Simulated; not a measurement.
**CH$_{8}$BNSi: molecular dynamics**

CH$_{8}$BNSi, SMILES C[SiH2]BN, computed with RKS BLYP/def2-SVP.

The geometry comes from this level: PBE0-D4/def2-TZVP. Figures and captions count atoms from 1; the log counts them from 0 in places.

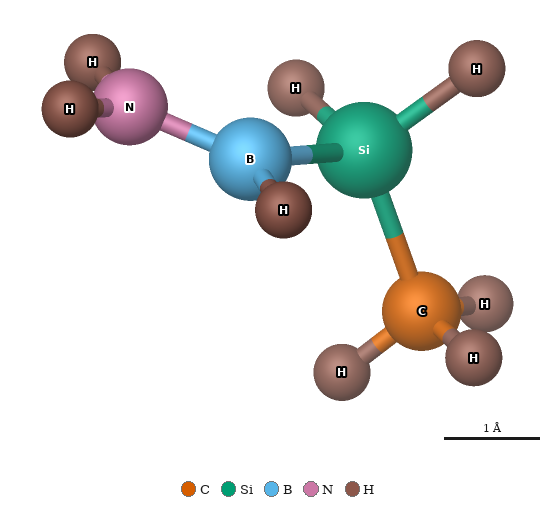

Figure 1. The input geometry (ball-and-stick view, seen at a tilt). Bond lengths as drawn: B–H 1.20 Å, B–N 1.39 Å, B–Si 2.02 Å, C–H 1.09 Å, C–Si 1.88 Å, H–N 1.01 Å and H–Si 1.50 Å.

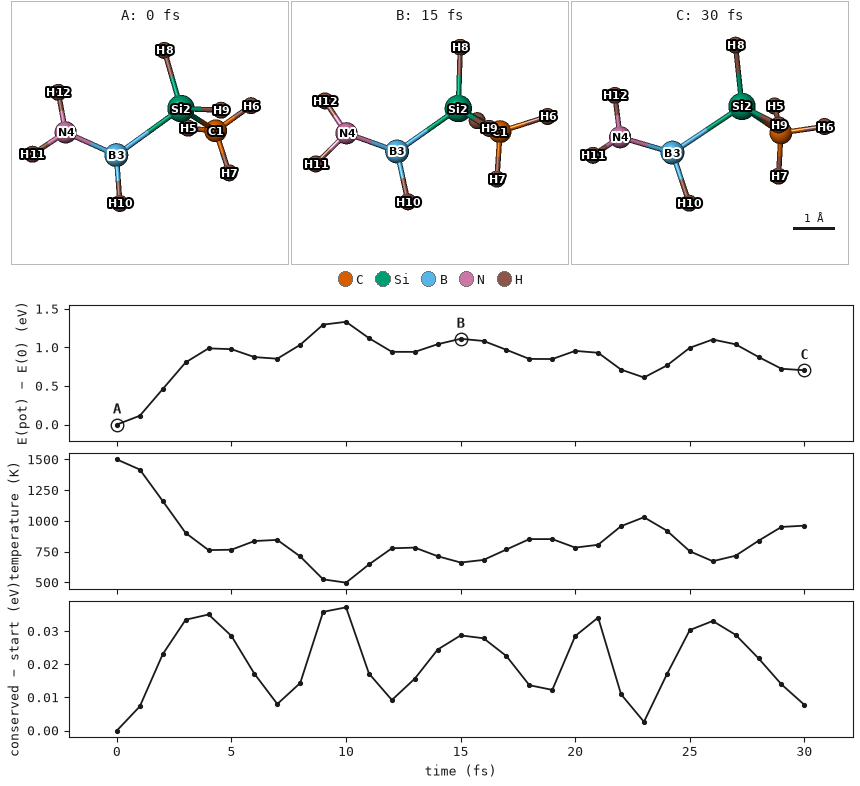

Figure 2. Frames of the molecular dynamics (ball-and-stick, seen at a tilt) above the curves, on which the letters mark them. The trajectory kept here has 31 frames over 30 fs. The temperature starts at 1500 K, ranges from 498 to 1500 K and averages 826 K over the second half. The potential energy ends 0.704 eV above its first value. The conserved quantity stays within 0.037 eV. After an unweighted best fit of the last frame on the first, the root-mean-square displacement is 0.37 Å, and H5 has moved furthest (0.68 Å).

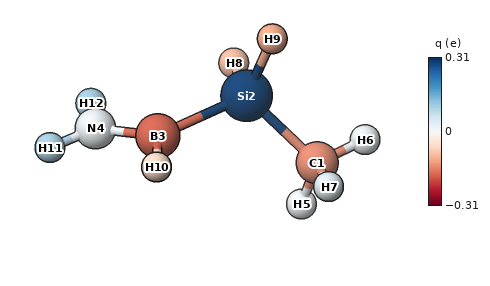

Figure 3. Mulliken charges, as the colour of each atom (ball-and-stick view, seen at a tilt; atoms are numbered from 1 in the order of the input). By element: C −0.15, Si +0.30, B −0.18, N +0.02 and H −0.12 to +0.11 e.

These pictures come from the run below.

## Input
```yaml
crystal:
  periodic: [false, false, false]
  atoms:
    - {symbol: C, position_ang: [-1.416776, 1.428466, -0.066943]}
    - {symbol: Si, position_ang: [-0.222312, 0.267194, 0.807906]}
    - {symbol: B, position_ang: [1.172632, -0.488335, -0.438518]}
    - {symbol: N, position_ang: [1.352641, -1.857748, -0.563642]}
    - {symbol: H, position_ang: [-1.961394, 0.904613, -0.855901]}
    - {symbol: H, position_ang: [-2.146351, 1.843565, 0.631523]}
    - {symbol: H, position_ang: [-0.875405, 2.258649, -0.526723]}
    - {symbol: H, position_ang: [-1.001529, -0.837062, 1.454723]}
    - {symbol: H, position_ang: [0.442816, 1.015135, 1.918410]}
    - {symbol: H, position_ang: [1.878917, 0.218570, -1.105501]}
    - {symbol: H, position_ang: [2.041129, -2.272918, -1.170515]}
    - {symbol: H, position_ang: [0.812634, -2.535230, -0.050619]}
basis:
  gaussian: {orbitals: def2-SVP}
hamiltonian: {xc: {name: BLYP}}
md: {timestep: 1 fs, n_steps: 30, ensemble: nve, temperature: 1500, initial_velocities: maxwell_boltzmann, seed: 164}
```

Command:
```bash
dft run in.yaml --threads 2 --pin off --events-out ev --progress --plain --max-ram 4352MiB
```

## The program's output
```
Functional definition: BLYP
  name "BLYP"
  cite "Becke, Phys. Rev. A 38, 3098 (1988) doi:10.1103/PhysRevA.38.3098"
  cite "Lee, Yang & Parr, Phys. Rev. B 37, 785 (1988) doi:10.1103/PhysRevB.37.785"
  parameter beta = 0.0042
  parameter a = 0.04918
  parameter b = 0.132
  parameter c = 0.2533
  parameter d = 0.349
  exchange = b88_x(beta = beta)
  correlation = lyp_c(a = a, b = b, c = c, d = d)
1144 factors; their error is unknown
mean field evaluation 1: about -11191.3377 eV, gradient 7.8e1 eV
mean field evaluation 2: about -11161.3909 eV, gradient 1.3e2 eV
mean field evaluation 4: about -11205.0215 eV, gradient 1.1e1 eV
mean field evaluation 8: about -11205.3105 eV, gradient 1.5e-1 eV
mean field evaluation 16: about -11205.2477 eV, gradient 2.0e-4 eV
mean field -11205.24769912 eV, -411.7852577530 hartree, gradient 6.5e-5 eV, S^2 0.000000; 0 other end points of the search recorded, 0 dependent functions left out
the calculation of the forces begins
reference -11205.24806575 eV, -411.7852712263 hartree; 20, 20 occupied and 80, 80 virtual orbitals, 1144 factors
md step     0: t =     0.00 fs  T =  1500.0 K  F+E_penalty+E_count = -11205.24769912 eV  E_kin = 1.938900 eV  conserved = -11203.30879914 eV  (27 SCF iters)
these checks for a lower state are left out or cut short: starts, cluster_reference, orbital_swaps, neighbouring_geometries, increment
1144 factors; their error is unknown
mean field -11205.13412221 eV, -411.7810838787 hartree, gradient 2.5e-5 eV, S^2 0.000000; 0 other end points of the search recorded, 0 dependent functions left out
the calculation of the forces begins
reference -11205.13448694 eV, -411.7810972822 hartree; 20, 20 occupied and 80, 80 virtual orbitals, 1144 factors
md step     1: t =     1.00 fs  T =  1417.8 K  F+E_penalty+E_count = -11205.13412221 eV  E_kin = 1.832618 eV  conserved = -11203.30150467 eV  (28 SCF iters)
[... from here on the SCF iterations and repeated set-up lines of each step are left out, up to the last step ...]
md step     2: t =     2.00 fs  T =  1162.2 K  F+E_penalty+E_count = -11204.78797936 eV  E_kin = 1.502219 eV  conserved = -11203.28576030 eV  (30 SCF iters)
md step     3: t =     3.00 fs  T =   902.3 K  F+E_penalty+E_count = -11204.44167923 eV  E_kin = 1.166322 eV  conserved = -11203.27535706 eV  (30 SCF iters)
md step     4: t =     4.00 fs  T =   762.9 K  F+E_penalty+E_count = -11204.25986912 eV  E_kin = 0.986102 eV  conserved = -11203.27376731 eV  (30 SCF iters)
md step     5: t =     5.00 fs  T =   766.2 K  F+E_penalty+E_count = -11204.27058880 eV  E_kin = 0.990334 eV  conserved = -11203.28025475 eV  (30 SCF iters)
md step     6: t =     6.00 fs  T =   836.7 K  F+E_penalty+E_count = -11204.37317426 eV  E_kin = 1.081527 eV  conserved = -11203.29164776 eV  (30 SCF iters)
md step     7: t =     7.00 fs  T =   846.0 K  F+E_penalty+E_count = -11204.39426774 eV  E_kin = 1.093478 eV  conserved = -11203.30078959 eV  (30 SCF iters)
md step     8: t =     8.00 fs  T =   711.1 K  F+E_penalty+E_count = -11204.21356872 eV  E_kin = 0.919125 eV  conserved = -11203.29444397 eV  (29 SCF iters)
md step     9: t =     9.00 fs  T =   525.3 K  F+E_penalty+E_count = -11203.95191954 eV  E_kin = 0.678949 eV  conserved = -11203.27297037 eV  (29 SCF iters)
md step    10: t =    10.00 fs  T =   498.3 K  F+E_penalty+E_count = -11203.91564931 eV  E_kin = 0.644039 eV  conserved = -11203.27160987 eV  (29 SCF iters)
md step    11: t =    11.00 fs  T =   646.6 K  F+E_penalty+E_count = -11204.12737188 eV  E_kin = 0.835773 eV  conserved = -11203.29159880 eV  (29 SCF iters)
md step    12: t =    12.00 fs  T =   777.9 K  F+E_penalty+E_count = -11204.30503093 eV  E_kin = 1.005450 eV  conserved = -11203.29958063 eV  (30 SCF iters)
md step    13: t =    13.00 fs  T =   783.3 K  F+E_penalty+E_count = -11204.30563574 eV  E_kin = 1.012514 eV  conserved = -11203.29312192 eV  (30 SCF iters)
md step    14: t =    14.00 fs  T =   713.0 K  F+E_penalty+E_count = -11204.20599108 eV  E_kin = 0.921652 eV  conserved = -11203.28433919 eV  (30 SCF iters)
md step    15: t =    15.00 fs  T =   662.0 K  F+E_penalty+E_count = -11204.13578693 eV  E_kin = 0.855709 eV  conserved = -11203.28007798 eV  (31 SCF iters)
md step    16: t =    16.00 fs  T =   683.2 K  F+E_penalty+E_count = -11204.16407826 eV  E_kin = 0.883135 eV  conserved = -11203.28094321 eV  (31 SCF iters)
md step    17: t =    17.00 fs  T =   768.1 K  F+E_penalty+E_count = -11204.27914965 eV  E_kin = 0.992816 eV  conserved = -11203.28633323 eV  (31 SCF iters)
md step    18: t =    18.00 fs  T =   852.5 K  F+E_penalty+E_count = -11204.39703614 eV  E_kin = 1.101929 eV  conserved = -11203.29510762 eV  (29 SCF iters)
md step    19: t =    19.00 fs  T =   852.4 K  F+E_penalty+E_count = -11204.39833249 eV  E_kin = 1.101806 eV  conserved = -11203.29652679 eV  (29 SCF iters)
md step    20: t =    20.00 fs  T =   783.2 K  F+E_penalty+E_count = -11204.29267035 eV  E_kin = 1.012413 eV  conserved = -11203.28025706 eV  (30 SCF iters)
md step    21: t =    21.00 fs  T =   806.2 K  F+E_penalty+E_count = -11204.31684731 eV  E_kin = 1.042151 eV  conserved = -11203.27469582 eV  (29 SCF iters)
md step    22: t =    22.00 fs  T =   957.6 K  F+E_penalty+E_count = -11204.53566661 eV  E_kin = 1.237824 eV  conserved = -11203.29784261 eV  (30 SCF iters)
md step    23: t =    23.00 fs  T =  1030.2 K  F+E_penalty+E_count = -11204.63783187 eV  E_kin = 1.331665 eV  conserved = -11203.30616706 eV  (29 SCF iters)
md step    24: t =    24.00 fs  T =   920.9 K  F+E_penalty+E_count = -11204.48210306 eV  E_kin = 1.190298 eV  conserved = -11203.29180531 eV  (30 SCF iters)
md step    25: t =    25.00 fs  T =   753.5 K  F+E_penalty+E_count = -11204.25238498 eV  E_kin = 0.973925 eV  conserved = -11203.27846036 eV  (31 SCF iters)
md step    26: t =    26.00 fs  T =   672.7 K  F+E_penalty+E_count = -11204.14525613 eV  E_kin = 0.869529 eV  conserved = -11203.27572750 eV  (31 SCF iters)
md step    27: t =    27.00 fs  T =   717.4 K  F+E_penalty+E_count = -11204.20723572 eV  E_kin = 0.927328 eV  conserved = -11203.27990767 eV  (31 SCF iters)
md step    28: t =    28.00 fs  T =   839.2 K  F+E_penalty+E_count = -11204.37179919 eV  E_kin = 1.084798 eV  conserved = -11203.28700081 eV  (31 SCF iters)
md step    29: t =    29.00 fs  T =   951.3 K  F+E_penalty+E_count = -11204.52449415 eV  E_kin = 1.229638 eV  conserved = -11203.29485618 eV  (31 SCF iters)
these checks for a lower state are left out or cut short: starts, cluster_reference, orbital_swaps, neighbouring_geometries, increment
1144 factors; their error is unknown
mean field -11204.54416560 eV, -411.7594033729 hartree, gradient 8.1e-6 eV, S^2 0.000000; 0 other end points of the search recorded, 0 dependent functions left out
the calculation of the forces begins
reference -11204.54454125 eV, -411.7594171780 hartree; 20, 20 occupied and 80, 80 virtual orbitals, 1144 factors
1144 factors; their error is unknown
mean field evaluation 256: about -11204.6072 eV, gradient 7.5e-1 eV
mean field -11204.54416560 eV, -411.7594033729 hartree, gradient 9.5e-6 eV, S^2 0.000000; 1 other end points of the search recorded, 0 dependent functions left out
the calculation of the forces begins
reference -11204.54454125 eV, -411.7594171780 hartree; 20, 20 occupied and 80, 80 virtual orbitals, 1144 factors
md step    30: t =    30.00 fs  T =   961.7 K  F+E_penalty+E_count = -11204.54416560 eV  E_kin = 1.243132 eV  conserved = -11203.30103320 eV  (30 SCF iters)
Total energy: -11204.54454125 eV, -411.7594171780 hartree
Atom 0 at    -1.404487     1.567687    -0.040891 Å, force    -0.873580     0.196743     1.078733 eV/Å
Atom 1 at    -0.338715     0.250344     0.803466 Å, force     2.151611    -0.273001     0.431474 eV/Å
Atom 2 at     1.102443    -0.599040    -0.479456 Å, force     0.994691     1.596632    -0.206103 eV/Å
Atom 3 at     1.568996    -1.926164    -0.617817 Å, force    -2.458134     0.365808     1.802375 eV/Å
Atom 4 at    -2.406259     1.169136    -0.224031 Å, force    -0.412115    -0.216299    -0.787482 eV/Å
Atom 5 at    -1.638016     2.357806     0.694024 Å, force     0.168808     0.154516     0.400594 eV/Å
Atom 6 at    -0.982241     2.130490    -0.881722 Å, force     0.234965    -0.383004    -0.513441 eV/Å
Atom 7 at    -0.876407    -0.746033     1.870613 Å, force    -0.394144     0.547750    -0.666776 eV/Å
Atom 8 at     0.623658     1.122611     1.695246 Å, force    -0.398398    -0.550097    -0.421876 eV/Å
Atom 9 at     1.788325     0.413128    -0.980379 Å, force    -0.741896    -1.457601     0.281292 eV/Å
Atom 10 at     2.448838    -2.299660    -0.874775 Å, force     1.444162    -0.130757    -0.831399 eV/Å
Atom 11 at     1.076029    -2.603679     0.001526 Å, force     0.284030     0.149310    -0.567392 eV/Å
Dipole moment:     0.032622    -0.414075    -0.117279 e Å
```

## Trajectory as extended XYZ (Å, eV, eV/Å), 8 of the 31 frames kept, from step=0 to step=30
```
12
Properties=species:S:1:pos:R:3:forces:R:3 step=0 time_fs=0.0 energy=-11205.24770 temperature=1500.0
C    -1.4168    1.4285   -0.0669    0.0314  -0.0409   0.0651
Si   -0.2223    0.2672    0.8079    0.2556  -0.1719   0.0408
B     1.1726   -0.4883   -0.4385   -0.1584   0.2380   0.1419
N     1.3526   -1.8577   -0.5636   -0.0206   0.2185   0.0121
H    -1.9614    0.9046   -0.8559   -0.2872  -0.2478  -0.4038
H    -2.1464    1.8436    0.6315   -0.3876   0.2278   0.3387
H    -0.8754    2.2586   -0.5267    0.2586   0.4258  -0.2374
H    -1.0015   -0.8371    1.4547   -0.1460  -0.1874   0.1283
H     0.4428    1.0151    1.9184    0.0983   0.1384   0.2116
H     1.8789    0.2186   -1.1055    0.2292   0.2530  -0.2129
H     2.0411   -2.2729   -1.1705    0.4888  -0.3320  -0.4328
H     0.8126   -2.5352   -0.0506   -0.3623  -0.5215   0.3484
12
Properties=species:S:1:pos:R:3:forces:R:3 step=4 time_fs=4.0 energy=-11204.25987 temperature=762.9
C    -1.4195    1.4321   -0.0558   -2.8031   2.6701  -1.1616
Si   -0.2082    0.2371    0.7921   -0.9959   1.3750  -0.4881
B     1.1195   -0.4967   -0.3978    1.8400   0.8392  -1.9786
N     1.3821   -1.8405   -0.5377   -0.4375  -1.3081  -0.3181
H    -2.1913    0.9753   -0.8701    1.8881   0.6188   1.3492
H    -2.2362    2.0991    0.5880    1.9359  -1.7321  -0.7234
H    -0.8342    2.3103   -0.5539   -0.6773  -1.2874   0.2421
H    -1.0782   -0.6478    1.4974   -0.6467  -1.3315   0.8379
H     0.5881    0.9706    1.7513    0.4696   0.6851   0.9569
H     1.9508    0.1625   -1.1781   -1.1481  -0.2235   1.1576
H     2.0774   -2.0667   -1.2800   -0.6619  -0.7050   0.7695
H     0.7149   -2.5611   -0.1494    1.2369   0.3994  -0.6435
12
Properties=species:S:1:pos:R:3:forces:R:3 step=9 time_fs=9.0 energy=-11203.95192 temperature=525.3
C    -1.4598    1.4745   -0.0565    3.2719  -0.9264   0.5246
Si   -0.2000    0.2098    0.7727   -2.9297   2.0841   2.5823
B     1.0867   -0.4954   -0.3830    0.8340  -1.2441  -0.9864
N     1.4150   -1.8325   -0.5114   -0.2597  -0.1519  -0.3215
H    -2.1798    1.1256   -0.7088   -1.6269  -1.7839  -2.1954
H    -2.0393    2.1382    0.4724   -1.5714   1.6859   2.8908
H    -0.8638    2.1849   -0.5871    1.0327   0.7594  -1.2176
H    -1.2366   -0.6255    1.6695    1.2557   0.2055  -0.5973
H     0.8178    1.0165    1.6943   -0.9391  -0.4110  -0.2827
H     1.8407    0.0877   -1.0651    0.4494   1.4578  -0.3300
H     2.0295   -1.9703   -1.2904    0.7759  -0.8757  -0.5408
H     0.7680   -2.5852   -0.3561   -0.2927  -0.7996   0.4740
12
Properties=species:S:1:pos:R:3:forces:R:3 step=13 time_fs=13.0 energy=-11204.30564 temperature=783.3
C    -1.4694    1.5096   -0.0557    0.1757   0.8367  -0.5995
Si   -0.2101    0.2003    0.7709   -2.6473   2.1041   2.3489
B     1.0767   -0.5094   -0.3900    0.5425  -0.6811  -0.7653
N     1.4396   -1.8333   -0.4985   -0.0317  -2.5770  -2.0435
H    -2.2676    1.0546   -0.7720    0.9489   0.3926   1.1732
H    -1.9752    2.2654    0.6877    0.7113  -1.3097  -1.0271
H    -0.7934    2.1311   -0.7493   -0.7445  -0.3540   0.6346
H    -1.1883   -0.6024    1.7347    1.0331   0.2102  -0.6150
H     0.8699    1.0062    1.6264   -0.9868  -0.3812  -0.2151
H     1.7840    0.2321   -0.9878    0.3422   0.7145  -0.2696
H     2.0539   -2.0269   -1.3135    0.2389  -0.0042   0.5963
H     0.8149   -2.6813   -0.4590    0.4176   1.0492   0.7822
12
Properties=species:S:1:pos:R:3:forces:R:3 step=17 time_fs=17.0 energy=-11204.27915 temperature=768.1
C    -1.4703    1.5502   -0.0606    0.4046  -0.4912   0.0811
Si   -0.2343    0.2024    0.7807   -1.4447   1.9826  -0.5892
B     1.0748   -0.5318   -0.4079    1.1159   1.2490  -1.0413
N     1.4645   -1.8571   -0.5053    1.7077  -0.2823  -2.4134
H    -2.2677    1.0093   -0.7177    0.6550   0.8359   1.3265
H    -1.8559    2.2608    0.8103    0.3864  -1.1071  -1.9435
H    -0.8048    2.0516   -0.8412   -0.6473   0.1659   0.9036
H    -1.0017   -0.5622    1.7250   -0.6506  -0.9163   0.8044
H     0.7871    0.9490    1.5363    0.2428   0.5504   0.6877
H     1.7749    0.4679   -0.9507   -0.7523  -1.6459   0.5211
H     2.1336   -2.0940   -1.2786   -0.0217   0.3145   0.7852
H     0.8911   -2.6735   -0.4456   -0.9959  -0.6555   0.8779
12
Properties=species:S:1:pos:R:3:forces:R:3 step=21 time_fs=21.0 energy=-11204.31685 temperature=806.2
C    -1.4619    1.5821   -0.0650    3.0831  -3.4808  -0.0948
Si   -0.2668    0.2147    0.7886   -0.6262   0.6816  -0.9455
B     1.0872   -0.5399   -0.4390    0.0729  -0.0090   0.2344
N     1.5013   -1.8870   -0.5350   -1.3766   0.2713   0.0528
H    -2.2245    1.0447   -0.5061   -2.5299  -1.2072  -1.0214
H    -1.7035    2.1504    0.7294   -1.3767   2.8328   2.7926
H    -0.8849    2.0104   -0.8359    1.0315   1.2381  -1.1120
H    -0.8886   -0.6398    1.8116   -0.6425  -0.3961   0.2985
H     0.7307    0.9672    1.5412    0.5227   0.6904   0.7216
H     1.6739    0.4865   -0.8520    0.2069  -1.0161  -0.3211
H     2.2428   -2.1346   -1.1586    0.9187  -0.4910  -0.5966
H     0.8731   -2.6976   -0.3107    0.7161   0.8861  -0.0085
12
Properties=species:S:1:pos:R:3:forces:R:3 step=26 time_fs=26.0 energy=-11204.14526 temperature=672.7
C    -1.4192    1.5761   -0.0623   -1.9389   0.2318   1.4872
Si   -0.3106    0.2351    0.7936    1.3032  -0.2679   1.2039
B     1.1006   -0.5593   -0.4703   -0.7282  -1.9052   1.1714
N     1.5381   -1.9181   -0.5780    0.8302   1.7640  -0.7758
H    -2.4501    1.0078   -0.3441    1.9685   1.5102   0.0829
H    -1.6882    2.3400    0.8566    0.4309  -1.3477  -2.2502
H    -0.8792    2.1307   -0.9342   -0.9562  -0.8703   1.1912
H    -0.8706   -0.7853    1.9459   -0.0521   1.0757  -1.2365
H     0.7265    1.0958    1.6628   -0.7349  -0.5899  -0.5234
H     1.6406    0.3927   -0.8308    1.2394   0.9045  -1.1373
H     2.4381   -2.2394   -1.0406   -1.3616   0.3023   0.6236
H     0.9588   -2.6134   -0.1362   -0.0002  -0.8074   0.1631
12
Properties=species:S:1:pos:R:3:forces:R:3 step=30 time_fs=30.0 energy=-11204.54417 temperature=961.7
C    -1.4045    1.5677   -0.0409   -0.8736   0.1967   1.0787
Si   -0.3387    0.2503    0.8035    2.1516  -0.2730   0.4315
B     1.1024   -0.5990   -0.4795    0.9947   1.5966  -0.2061
N     1.5690   -1.9262   -0.6178   -2.4581   0.3658   1.8024
H    -2.4063    1.1691   -0.2240   -0.4121  -0.2163  -0.7875
H    -1.6380    2.3578    0.6940    0.1688   0.1545   0.4006
H    -0.9822    2.1305   -0.8817    0.2350  -0.3830  -0.5134
H    -0.8764   -0.7460    1.8706   -0.3941   0.5477  -0.6668
H     0.6237    1.1226    1.6952   -0.3984  -0.5501  -0.4219
H     1.7883    0.4131   -0.9804   -0.7419  -1.4576   0.2813
H     2.4488   -2.2997   -0.8748    1.4442  -0.1308  -0.8314
H     1.0760   -2.6037    0.0015    0.2840   0.1493  -0.5674
```

## Summary

| quantity | value |
| --- | --- |
| outcome | finished |
| mean temperature over the second half | 826 K |
| trajectory | 30 steps, 30 fs |
| ensemble | nve |
| temperature in the input | 1500 K |
| time step | 1 fs |
| potential energy (last step) | −11204.5445 eV |
| SCF solution under orbital rotations (last step) | stable |
| largest force (length of the vector) (last step) | 3.070 eV/Å |
| dipole moment (last step) | 2.07 D |
| hardware | 2 threads of Arm Neoverse V2, 23 GiB of memory available, shared host |
| wall time | 48 s (CPU time 92 s) |
| peak memory | 0.13 GiB |

So short a trajectory is not equilibrated.
